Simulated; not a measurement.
# S: from a guess to a relaxed structure, part 2 of 4

Aim: relax a trial structure of S and see where it ends.

DFT PBE, scalar-relativistic, plane waves, PAW. The steps go on from the part before.

**3. Rough relaxation on the coarse mesh**

The input, input.yaml:

```yaml
crystal:
  lattice:
    - [4.23646446, 0.0, 0.0]
    - [0.0, 5.90501243, 0.0]
    - [0.0, 0.0, 4.15855779]
  atoms:
    - { symbol: S, position: [0.0, 0.5, 0.77171683] }
    - { symbol: S, position: [0.5, 0.0, 0.22828317] }
    - { symbol: S, position: [0.5, 0.5, 0.26378212] }
    - { symbol: S, position: [0.0, 0.0, 0.73621788] }
basis:
  ecutwfc: 420
kpoints:
  mp_grid: { grid: [4, 4, 4] }
hamiltonian:
  xc: pbe
scf:
  occupations: { method: gaussian, width: 0.1 }
  lower_state_search: "off"
output:
  forces: true
  stress: true
  eigenvalues: true
relax:
  adjacent_minimum: "off"
  f_tol: 0.04
  max_steps: 70
  cell: { stress_tol: 0.4 }
```

Started as:

```sh
> dft run input.yaml --threads 1 --pin off --max-ram 2560MiB --backend cpu --events-out ev --progress --plain --runs-dir out
```

The log of the run:

```text
Warning: RAYON_NUM_THREADS=1 ignored (pool sized by the plan → 1); use --threads N
Engine: dft, x86_64-unknown-linux-gnu
Pseudopotentials: kind: paw
Pseudopotential: S, paw, valence charge 6, recommended cutoff 420 eV (normal), S.paw
Functional definition: PBE
  parameter kappa = 0.804
  parameter beta = 0.06672455060314922
  exchange = pbe_x(kappa = kappa, mu = beta*pi^2/3)
  correlation = pbe_c(beta = beta)
Crystal: 4 atoms, lattice volume = 104.032 Å³
Basis set: ecut = 420 eV, 2001 PW (Γ), exchange–correlation on 60×80×60 points (8 copies of the dense FFT grid, shifted against one another)
Bands: 16, of which v1, the nominal top of the filled ones, is band 12 counted from 1 (11 counted from 0)
Symmetry: 8 space group operations
Space group: Pmmn (ITA 59), of the structure as read, at distance tolerance 4.7e-5 Å
k-points: 27 of 64
Non-local potential: S, projectors of the file, l = 0: 2, l = 1: 2, l = 2: 2
PAW form: soft (Blöchl's): semilocal exchange-correlation on the pseudo side does not see the compensation charge
PAW one-centre angular grid: S, 110 points (default); XC on 64 Gauss nodes
Initial density: superposition of atomic densities (neutral atoms: chi_scale 0, normalization atom), corrected by the library's trained network
Initial wavefunctions: pseudopotential atomic-orbital guess
Functional: x = pbe(κ = 0.804, μ = 0.2195149727645171), c = pbe(β = 0.06672455060314922)
SCF iter   1: F=—  HF=-3603.633778 eV  |F-HF|=—  |Δ(HF+E_count)|=         —  Δρ=1.40e-3  dr2=1.39e-3  ethr=1.77e-3  ⟨swp⟩=7.1  Hψ=5022  notcnv=0
automatic band count: the SCF goes on with 20 bands, as 16 were too few: the levels above may hold too much charge
preconditioner: auto → Resta (q_TF=auto, 2.137 Å⁻¹)  ε∞=4.2  [insulator: Δε(μ)=0.168 eV  Ē_g=9.945 eV  σ=0.100 eV  W_gap=0.73  n_scr=20 (ndim 8)  ℏωp=17.8 eV  f_vac=0.000  D(μ)=2.39/eV (n_scr^D=14)  ε∞_Penn≈4.2]
SCF iter   2: F=—  HF=-3603.635002 eV  |F-HF|=—  |Δ(HF+E_count)|=   1.22e-3  Δρ=8.22e-4  dr2=5.37e-4  ethr=5.77e-6  ⟨swp⟩=2.4  Hψ=1034  notcnv=0
SCF iter   3: F=—  HF=-3603.635607 eV  |F-HF|=—  |Δ(HF+E_count)|=   6.05e-4  Δρ=1.06e-4  dr2=1.20e-5  ethr=2.24e-6  ⟨swp⟩=2.7  Hψ=842  notcnv=0
SCF iter   4: F=—  HF=-3603.636054 eV  |F-HF|=—  |Δ(HF+E_count)|=   4.47e-4  Δρ=3.64e-5  dr2=1.15e-6  ethr=5.00e-8  ⟨swp⟩=2.3  Hψ=767  notcnv=0
iter 5 did not close the SCF: its close was put off for the readings that it lacked (scf_convergence_deferred on its scf_iter line)
SCF iter   5: F=-3603.636060 eV  HF=-3603.636060 eV  |F-HF|=7.77e-8  |Δ(HF+E_count)|=   5.40e-6  Δρ=5.67e-6  dr2=3.15e-8  ethr=4.79e-9  ⟨swp⟩=2.0  Hψ=796  notcnv=0
SCF iter   6: F=-3603.636060 eV  HF=-3603.636060 eV  |F-HF|=3.18e-10  |Δ(HF+E_count)|=   9.58e-8  Δρ=7.00e-7  dr2=4.15e-10  ethr=1.31e-10  ⟨swp⟩=5.4  Hψ=2452  notcnv=0
SCF 1 converged in 6 iterations: F = -3603.636060 eV  dr2 = 4.15e-10
relax step   1: F+E_penalty+E_count = -3603.63605988 eV  Δ(F+E_penalty+E_count) = +0.000e0 eV  max|allowed force component| = 1.467e-1 eV/Å  Δτ_max = 0.0000 Å  P = -13.872 GPa  Ω = 104.032 Å³  (6 SCF iters, dr2 threshold 1.00e-7 eV, accepted)
Crystal: 4 atoms, lattice volume = 90.122 Å³
Basis set: ecut = 420 eV, 1775 PW (Γ), exchange–correlation on 60×80×60 points (8 copies of the dense FFT grid, shifted against one another)
Bands: 20, of which v1, the nominal top of the filled ones, is band 12 counted from 1 (11 counted from 0)
Initial density: handed on by an earlier stage of this run
Initial wavefunctions: those handed on with the density
iter 1 solved again at ethr=2.35e-5 eV; its pass at ethr=3.10e-3 eV (dr2=5.65e-3 eV) is discarded
SCF iter   1: F=—  HF=-3604.813139 eV  |F-HF|=—  |Δ(HF+E_count)|=         —  Δρ=2.27e-3  dr2=5.39e-3  ethr=2.35e-5  ⟨swp⟩=1.0  Hψ=3138  notcnv=0
preconditioner: auto → none  [insulator: Δε(μ)=0.234 eV  Ē_g=10.411 eV  σ=0.100 eV  W_gap=0.77  n_scr=14 (ndim 8)  ℏωp=19.2 eV  f_vac=0.000  D(μ)=1.44/eV (n_scr^D=6)  ε∞_Penn≈4.4]
SCF iter   2: F=—  HF=-3604.813158 eV  |F-HF|=—  |Δ(HF+E_count)|=   1.89e-5  Δρ=1.05e-3  dr2=9.92e-4  ethr=2.25e-5  ⟨swp⟩=2.0  Hψ=869  notcnv=0
SCF iter   3: F=—  HF=-3604.813525 eV  |F-HF|=—  |Δ(HF+E_count)|=   3.67e-4  Δρ=1.60e-4  dr2=2.13e-5  ethr=4.14e-6  ⟨swp⟩=2.2  Hψ=875  notcnv=0
SCF iter   4: F=—  HF=-3604.813877 eV  |F-HF|=—  |Δ(HF+E_count)|=   3.53e-4  Δρ=4.14e-5  dr2=2.96e-6  ethr=8.86e-8  ⟨swp⟩=2.0  Hψ=759  notcnv=0
iter 5 did not close the SCF: its close was put off for the readings that it lacked (scf_convergence_deferred on its scf_iter line)
SCF iter   5: F=-3604.813876 eV  HF=-3604.813876 eV  |F-HF|=6.37e-8  |Δ(HF+E_count)|=   8.48e-7  Δρ=7.10e-6  dr2=2.35e-8  ethr=1.23e-8  ⟨swp⟩=2.0  Hψ=745  notcnv=0
SCF iter   6: F=-3604.813876 eV  HF=-3604.813876 eV  |F-HF|=6.38e-9  |Δ(HF+E_count)|=   6.94e-8  Δρ=2.05e-6  dr2=1.99e-9  ethr=9.77e-11  ⟨swp⟩=1.5  Hψ=1611  notcnv=0
SCF 2 converged in 6 iterations: F = -3604.813876 eV  dr2 = 1.99e-9
relax step   2: F+E_penalty+E_count = -3604.81387644 eV  Δ(F+E_penalty+E_count) = -1.178e0 eV  max|allowed force component| = 1.510e-1 eV/Å  Δτ_max = 0.0205 Å  P = -12.504 GPa  Ω = 90.122 Å³  energy of the carried Pulay correction = +1.893e-4 eV  (6 SCF iters, dr2 threshold 4.00e-7 eV, accepted)
Crystal: 4 atoms, lattice volume = 78.649 Å³
Basis set: ecut = 420 eV, 1513 PW (Γ), exchange–correlation on 60×80×60 points (8 copies of the dense FFT grid, shifted against one another)
iter 1 solved again at ethr=4.68e-5 eV; its pass at ethr=3.10e-3 eV (dr2=1.12e-2 eV) is discarded
SCF iter   1: F=—  HF=-3605.590666 eV  |F-HF|=—  |Δ(HF+E_count)|=         —  Δρ=3.37e-3  dr2=1.09e-2  ethr=4.68e-5  ⟨swp⟩=1.1  Hψ=3180  notcnv=0
preconditioner: auto → Kerker (q_TF=auto, 2.239 Å⁻¹)  [metal: Δε(μ)=0.011 eV  Ē_g=10.908 eV  σ=0.100 eV  W_gap=0.06  n_scr=14 (ndim 8)  ℏωp=20.5 eV  f_vac=0.000  D(μ)=2.53/eV (n_scr^D=20)]
SCF iter   2: F=—  HF=-3605.589505 eV  |F-HF|=—  |Δ(HF+E_count)|=   1.16e-3  Δρ=2.16e-3  dr2=4.76e-3  ethr=4.56e-5  ⟨swp⟩=1.0  Hψ=540  notcnv=0
SCF iter   3: F=—  HF=-3605.589413 eV  |F-HF|=—  |Δ(HF+E_count)|=   9.13e-5  Δρ=3.73e-4  dr2=1.02e-4  ethr=1.98e-5  ⟨swp⟩=2.0  Hψ=873  notcnv=0
SCF iter   4: F=—  HF=-3605.589673 eV  |F-HF|=—  |Δ(HF+E_count)|=   2.60e-4  Δρ=6.14e-5  dr2=2.11e-6  ethr=4.24e-7  ⟨swp⟩=2.2  Hψ=839  notcnv=0
iter 5 did not close the SCF: its close was put off for the readings that it lacked (scf_convergence_deferred on its scf_iter line)
SCF iter   5: F=-3605.589684 eV  HF=-3605.589684 eV  |F-HF|=5.69e-7  |Δ(HF+E_count)|=   1.04e-5  Δρ=1.44e-5  dr2=1.02e-7  ethr=8.77e-9  ⟨swp⟩=2.0  Hψ=865  notcnv=0
SCF iter   6: F=-3605.589684 eV  HF=-3605.589684 eV  |F-HF|=7.60e-9  |Δ(HF+E_count)|=   6.53e-7  Δρ=1.88e-6  dr2=1.52e-9  ethr=4.24e-10  ⟨swp⟩=3.0  Hψ=2234  notcnv=0
SCF 3 converged in 6 iterations: F = -3605.589684 eV  dr2 = 1.52e-9
relax step   3: F+E_penalty+E_count = -3605.58968432 eV  Δ(F+E_penalty+E_count) = -7.758e-1 eV  max|allowed force component| = 1.367e-1 eV/Å  Δτ_max = 0.0227 Å  P = -8.009 GPa  Ω = 78.649 Å³  energy of the carried Pulay correction = +3.672e-4 eV  (6 SCF iters, dr2 threshold 4.00e-7 eV, accepted)
Crystal: 4 atoms, lattice volume = 69.597 Å³
Basis set: ecut = 420 eV, 1349 PW (Γ), exchange–correlation on 60×80×60 points (8 copies of the dense FFT grid, shifted against one another)
iter 1 solved again at ethr=6.92e-5 eV; its pass at ethr=3.10e-3 eV (dr2=1.66e-2 eV) is discarded
SCF iter   1: F=—  HF=-3605.883442 eV  |F-HF|=—  |Δ(HF+E_count)|=         —  Δρ=4.70e-3  dr2=1.67e-2  ethr=6.92e-5  ⟨swp⟩=1.4  Hψ=3452  notcnv=0
preconditioner: auto → none  [insulator: Δε(μ)=0.270 eV  Ē_g=11.438 eV  σ=0.100 eV  W_gap=0.73  n_scr=14 (ndim 8)  ℏωp=21.8 eV  f_vac=0.000  D(μ)=1.33/eV (n_scr^D=6)  ε∞_Penn≈4.6]
SCF iter   2: F=—  HF=-3605.880731 eV  |F-HF|=—  |Δ(HF+E_count)|=   2.71e-3  Δρ=2.00e-3  dr2=2.73e-3  ethr=6.92e-5  ⟨swp⟩=2.0  Hψ=844  notcnv=0
SCF iter   3: F=—  HF=-3605.880882 eV  |F-HF|=—  |Δ(HF+E_count)|=   1.51e-4  Δρ=3.41e-4  dr2=8.26e-5  ethr=1.14e-5  ⟨swp⟩=2.0  Hψ=871  notcnv=0
SCF iter   4: F=—  HF=-3605.880851 eV  |F-HF|=—  |Δ(HF+E_count)|=   3.19e-5  Δρ=1.09e-4  dr2=1.28e-5  ethr=3.44e-7  ⟨swp⟩=2.0  Hψ=751  notcnv=0
iter 5 did not close the SCF: its close was put off for the readings that it lacked (scf_convergence_deferred on its scf_iter line)
SCF iter   5: F=-3605.880849 eV  HF=-3605.880849 eV  |F-HF|=9.78e-8  |Δ(HF+E_count)|=   1.50e-6  Δρ=1.19e-5  dr2=4.02e-8  ethr=5.34e-8  ⟨swp⟩=2.0  Hψ=742  notcnv=0
SCF iter   6: F=-3605.880849 eV  HF=-3605.880849 eV  |F-HF|=4.45e-9  |Δ(HF+E_count)|=   1.10e-7  Δρ=2.53e-6  dr2=2.24e-9  ethr=1.67e-10  ⟨swp⟩=2.0  Hψ=1734  notcnv=0
SCF 4 converged in 6 iterations: F = -3605.880849 eV  dr2 = 2.24e-9
relax step   4: F+E_penalty+E_count = -3605.88084913 eV  Δ(F+E_penalty+E_count) = -2.912e-1 eV  max|allowed force component| = 8.327e-2 eV/Å  Δτ_max = 0.0380 Å  P = -0.110 GPa  Ω = 69.597 Å³  energy of the carried Pulay correction = +5.242e-4 eV  (6 SCF iters, dr2 threshold 4.00e-7 eV, accepted)
Crystal: 4 atoms, lattice volume = 69.155 Å³
Basis set: ecut = 420 eV, 1337 PW (Γ), exchange–correlation on 60×80×60 points (8 copies of the dense FFT grid, shifted against one another)
iter 1 solved again at ethr=3.53e-6 eV; its pass at ethr=3.10e-3 eV (dr2=8.46e-4 eV) is discarded
SCF iter   1: F=—  HF=-3605.883812 eV  |F-HF|=—  |Δ(HF+E_count)|=         —  Δρ=1.34e-3  dr2=8.60e-4  ethr=3.53e-6  ⟨swp⟩=2.1  Hψ=3407  notcnv=0
preconditioner: auto → none  [insulator: Δε(μ)=0.108 eV  Ē_g=11.487 eV  σ=0.100 eV  W_gap=0.55  n_scr=14 (ndim 8)  ℏωp=21.9 eV  f_vac=0.000  D(μ)=1.64/eV (n_scr^D=6)  ε∞_Penn≈4.6]
SCF iter   2: F=—  HF=-3605.883670 eV  |F-HF|=—  |Δ(HF+E_count)|=   1.42e-4  Δρ=5.44e-4  dr2=1.08e-4  ethr=3.53e-6  ⟨swp⟩=2.3  Hψ=825  notcnv=0
SCF iter   3: F=—  HF=-3605.883642 eV  |F-HF|=—  |Δ(HF+E_count)|=   2.82e-5  Δρ=1.55e-4  dr2=1.17e-5  ethr=4.50e-7  ⟨swp⟩=2.1  Hψ=876  notcnv=0
SCF iter   4: F=—  HF=-3605.883643 eV  |F-HF|=—  |Δ(HF+E_count)|=   9.60e-7  Δρ=3.86e-5  dr2=4.87e-7  ethr=4.88e-8  ⟨swp⟩=2.3  Hψ=756  notcnv=0
iter 5 did not close the SCF: its close was put off for the readings that it lacked (scf_convergence_deferred on its scf_iter line)
SCF iter   5: F=-3605.883643 eV  HF=-3605.883643 eV  |F-HF|=5.15e-9  |Δ(HF+E_count)|=   3.20e-7  Δρ=4.25e-6  dr2=5.28e-9  ethr=2.03e-9  ⟨swp⟩=2.5  Hψ=891  notcnv=0
SCF iter   6: F=-3605.883643 eV  HF=-3605.883643 eV  |F-HF|=2.17e-10  |Δ(HF+E_count)|=   6.03e-9  Δρ=8.24e-7  dr2=1.81e-10  ethr=2.20e-11  ⟨swp⟩=1.3  Hψ=1527  notcnv=0
SCF 5 converged in 6 iterations: F = -3605.883643 eV  dr2 = 1.81e-10
relax step   5: F+E_penalty+E_count = -3605.88364309 eV  Δ(F+E_penalty+E_count) = -2.794e-3 eV  max|allowed force component| = 6.471e-2 eV/Å  Δτ_max = 0.0302 Å  P = +0.913 GPa  Ω = 69.155 Å³  energy of the carried Pulay correction = +5.323e-4 eV  (6 SCF iters, dr2 threshold 4.00e-7 eV, accepted)
Crystal: 4 atoms, lattice volume = 69.788 Å³
Basis set: ecut = 420 eV, 1365 PW (Γ), exchange–correlation on 60×80×60 points (8 copies of the dense FFT grid, shifted against one another)
iter 1 solved again at ethr=9.66e-7 eV; its pass at ethr=3.10e-3 eV (dr2=2.32e-4 eV) is discarded
SCF iter   1: F=—  HF=-3605.886628 eV  |F-HF|=—  |Δ(HF+E_count)|=         —  Δρ=5.04e-4  dr2=1.82e-4  ethr=9.66e-7  ⟨swp⟩=2.4  Hψ=3035  notcnv=0
preconditioner: auto → Kerker (q_TF=auto, 2.284 Å⁻¹)  [metal: Δε(μ)=0.072 eV  Ē_g=11.441 eV  σ=0.100 eV  W_gap=0.39  n_scr=14 (ndim 8)  ℏωp=21.8 eV  f_vac=0.000  D(μ)=1.35/eV (n_scr^D=6)]
SCF iter   2: F=—  HF=-3605.886560 eV  |F-HF|=—  |Δ(HF+E_count)|=   6.85e-5  Δρ=2.94e-4  dr2=6.50e-5  ethr=7.58e-7  ⟨swp⟩=1.0  Hψ=540  notcnv=0
SCF iter   3: F=—  HF=-3605.886551 eV  |F-HF|=—  |Δ(HF+E_count)|=   8.03e-6  Δρ=5.08e-5  dr2=2.18e-6  ethr=2.71e-7  ⟨swp⟩=2.0  Hψ=873  notcnv=0
SCF iter   4: F=-3605.886553 eV  HF=-3605.886553 eV  |F-HF|=1.34e-7  |Δ(HF+E_count)|=   1.73e-6  Δρ=1.33e-5  dr2=8.04e-8  ethr=1.67e-9  ⟨swp⟩=5.4  Hψ=2344  notcnv=0
SCF 6 converged in 4 iterations: F = -3605.886553 eV  dr2 = 8.04e-8
relax step   6: F+E_penalty+E_count = -3605.88655335 eV  Δ(F+E_penalty+E_count) = -2.910e-3 eV  max|allowed force component| = 6.394e-3 eV/Å  Δτ_max = 0.0105 Å  P = +0.010 GPa  Ω = 69.788 Å³  energy of the carried Pulay correction = +5.207e-4 eV  (4 SCF iters, dr2 threshold 4.00e-7 eV, accepted)
Basis set: ecut = 420 eV, 1365 PW (Γ), exchange–correlation on 50×72×54 points (8 copies of the dense FFT grid, shifted against one another)
Initial wavefunctions: pseudopotential atomic-orbital guess (no wavefunctions were taken with the density)
iter 1 solved again at ethr=1.21e-7 eV; its pass at ethr=3.10e-3 eV (dr2=2.90e-5 eV) is discarded
SCF iter   1: F=—  HF=-3605.885502 eV  |F-HF|=—  |Δ(HF+E_count)|=         —  Δρ=1.19e-4  dr2=7.94e-7  ethr=1.21e-7  ⟨swp⟩=3.3  Hψ=4232  notcnv=0
preconditioner: auto → Kerker (q_TF=auto, 2.284 Å⁻¹)  [metal: Δε(μ)=0.073 eV  Ē_g=11.442 eV  σ=0.100 eV  W_gap=0.39  n_scr=14 (ndim 8)  ℏωp=21.8 eV  f_vac=0.000  D(μ)=1.34/eV (n_scr^D=6)]
SCF iter   2: F=—  HF=-3605.885688 eV  |F-HF|=—  |Δ(HF+E_count)|=   1.86e-4  Δρ=6.26e-5  dr2=2.29e-7  ethr=3.31e-9  ⟨swp⟩=2.1  Hψ=845  notcnv=0
SCF iter   3: F=—  HF=-3605.885690 eV  |F-HF|=—  |Δ(HF+E_count)|=   1.30e-6  Δρ=2.21e-6  dr2=3.07e-9  ethr=9.53e-10  ⟨swp⟩=2.3  Hψ=815  notcnv=0
SCF iter   4: F=-3605.885690 eV  HF=-3605.885690 eV  |F-HF|=8.17e-10  |Δ(HF+E_count)|=   7.00e-9  Δρ=7.81e-7  dr2=5.25e-10  ethr=1.07e-11  ⟨swp⟩=4.7  Hψ=1827  notcnv=0
SCF 7 converged in 4 iterations: F = -3605.885690 eV  dr2 = 5.25e-10
relax step   7: F+E_penalty+E_count = -3605.88568955 eV  Δ(F+E_penalty+E_count) = +8.638e-4 eV  max|allowed force component| = 6.419e-3 eV/Å  Δτ_max = 0.0000 Å  P = +0.013 GPa  Ω = 69.788 Å³  stress off target by 9.14e-2 GPa  SCF on the basis re-selected at this cell (its energy is not comparable with the rows above)  (4 SCF iters)
basis re-selected at this cell: Δ(F+E_penalty+E_count) = +8.638e-4 eV, ΔP = +0.003 GPa vs the last step (what re-selecting the basis moved, of the pressure what is left beyond the Pulay correction that the steps carried, after the strain that the cell walked since its last selection, with what the two solves' SCF thresholds leave and, on support functions, any second-order correction that the steps lacked; it is no measure of the basis error at this ecutwfc). The dense FFT grid was sized anew with the basis: this SCF ran on 25×36×27 points, the steps before it on 30×40×30, so part of this shift can come from that change (see relax.cell in the input reference). This SCF's stress stands 9.14e-2 GPa from its target on what of the cell is left free (relax.cell.stress_tol is 4.00e-1 GPa) and its largest allowed force component is 6.42e-3 eV/Å (relax.f_tol is 4.00e-2 eV/Å): within both
SCF converged after 4 iterations
Free energy (F): -3605.885690 eV
Harris-Foulkes:  -3605.885690 eV  (|F-HF|=8.17e-10)
Internal energy: -3605.878976 eV  (E = F + TS)
E sigma→0 (E₀):  -3605.882333 eV
Entropy (-TS):   -0.006714 eV (-1.678 meV/atom)
Fermi energy:    8.245686 eV
--- Per-component energies (eV) ---
  E_band       = 30.287001
  E_kinetic    = 416.132732
  E_local      = -305.255392  (includes V_loc(G=0)·N_el)
  E_nonlocal   = 118.189095
  E_hartree    = 82.608890
  E_xc         = -384.242600
  E_vxc        = -344.440445  (∫ρ·V_xc dr)
  E_paw        = -2400.420261  (= ΣΔE_a)
  E_vpaw       = -19.557041  (= ΣTr[D̂ρ^β])
  E_aug_tail   = 0.000007  (compensation charges beyond the density's cutoff)
  E_ewald      = -1132.891446
  E_smearing   = -0.006714  (= −TS)
  E_closure    = -0.000000  (closes the sum)
  Σ components = -3605.885690   (vs F -3605.885690, Δ=0.00e0)
--- Forces (eV/Å), atoms counted from 1 ---
  atom   1  S     -0.00000000     0.00000000     0.00595454
  atom   2  S      0.00000000    -0.00000000    -0.00595454
  atom   3  S     -0.00000000     0.00000000     0.00641948
  atom   4  S      0.00000000    -0.00000000    -0.00641948
  max |Σ_I F_I| component: 8.67e-19 eV/Å
--- Stress (GPa, compression-positive) ---
        0.021767      -0.000000      -0.000000
       -0.000000       0.091438       0.000000
       -0.000000       0.000000      -0.074625
  P = ⅓ Tr σ = 0.0129 GPa (0.129 kbar)
--- Band table (eV; the first three rows and the last of 27) ---
  k-point 0: bands = ["-8.6678", "-5.3766", "-3.8970", "-0.4319", "0.0730", "2.4446", "2.4620", "3.7099", "4.8322", "4.8481", "9.0734", "9.0813", "10.7634", "10.8994", "10.9543", "10.9618", "13.1440", "13.6956", "13.7151", "14.4645"]
  k-point 1: bands = ["-8.1724", "-4.9348", "-4.8829", "-1.5782", "0.5080", "3.0242", "3.0603", "3.1347", "5.3844", "5.7297", "7.1830", "7.3718", "9.2868", "9.7369", "11.0722", "12.7519", "12.8884", "13.7023", "14.3220", "16.2549"]
  k-point 2: bands = ["-6.7839", "-6.7836", "-3.4887", "-3.4883", "1.6764", "1.6766", "4.6711", "4.6715", "4.8972", "4.8973", "6.9471", "6.9475", "7.5725", "7.5726", "11.8699", "11.8700", "14.8527", "14.8529", "16.1023", "16.1027"]
  k-point 26: bands = ["-5.0734", "-5.0734", "-5.0734", "-5.0734", "1.4495", "1.4495", "1.4495", "1.4495", "6.4316", "6.4316", "6.4316", "6.4316", "11.1622", "11.1622", "11.1622", "11.1622", "15.2326", "15.2326", "15.2326", "15.2326"]
--- Relaxed structure (6 steps of the walk, 6 accepted, 1 SCFs on fresh bases) ---
  F+E_penalty+E_count = -3605.88568955 eV   max|allowed force component| = 6.419e-3 eV/Å   (the final SCF, on the basis selected at the relaxed cell)
  cell:  # Å, volume = 69.7879 Å³
    - [3.7368756635616043, 0.0, 0.0]
    - [0.0, 4.990307659113128, 0.0]
    - [0.0, 0.0, 3.74234595296028]
  atoms:
    - { symbol: S, position: [-2.2412688005335062e-36, 0.5000000000000001, 0.7495382455292768] }
    - { symbol: S, position: [0.5, 1.911045218222167e-37, 0.25046175447072344] }
    - { symbol: S, position: [0.5, 0.5000000000000001, 0.2495265634249392] }
    - { symbol: S, position: [3.854760360434755e-36, -1.911045218222167e-37, 0.7504734365750609] }
```

Run time: 45 s. Hardware: 1 thread of Intel Xeon at 2.50GHz (Skylake/Cascade Lake), shared host; peak memory 0.38 GiB.

Relaxation path:

| step | energy from step 1 (eV/cell) | largest force component (eV/Å) | pressure (GPa) | volume (Å³) |
| --- | --- | --- | --- | --- |
| 1 | 0.0000 | 0.1467 | -13.87 | 104.03 |
| 2 | -1.1778 | 0.1510 | -12.50 | 90.12 |
| 3 | -1.9536 | 0.1367 | -8.01 | 78.65 |
| 4 | -2.2448 | 0.0833 | -0.11 | 69.60 |
| 5 | -2.2476 | 0.0647 | 0.91 | 69.15 |
| 6 | -2.2505 | 0.0064 | 0.01 | 69.79 |
| 7 | -2.2496 | 0.0064 | 0.01 | 69.79 |

Step 1 is the start. Step 7 repeats the geometry before it on a plane-wave basis chosen anew for that cell, so its energy need not be comparable with the rows above.

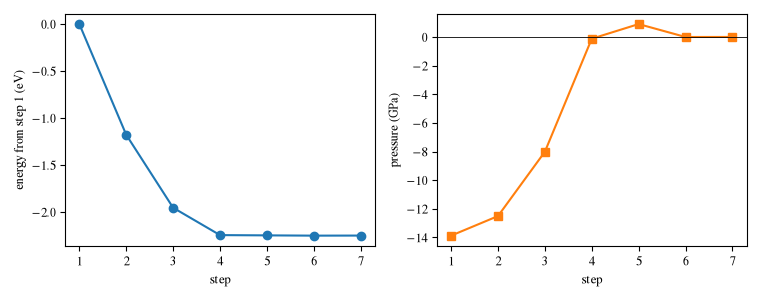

Energy and pressure along the relaxation.

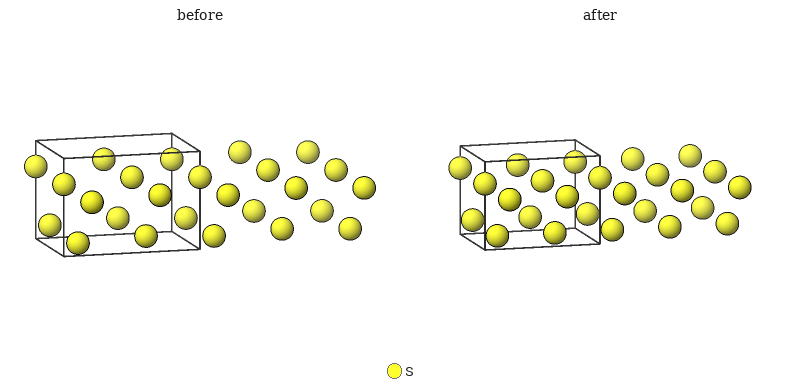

The structure before (left) and after (right) the relaxation, drawn at the same scale.

|  | before | after | change |
| --- | --- | --- | --- |
| a (Å) | 4.236 | 3.737 | -11.8 % |
| b (Å) | 5.905 | 4.990 | -15.5 % |
| c (Å) | 4.159 | 3.742 | -10.0 % |
| volume (Å³/atom) | 26.01 | 17.45 | -32.9 % |
| shortest distance (Å) | 2.945 | 2.495 | -15.3 % |
| space group (0.01 Å) | Pmmn | P4/mmm | changed |

(Part 2 of 4 ends here.)
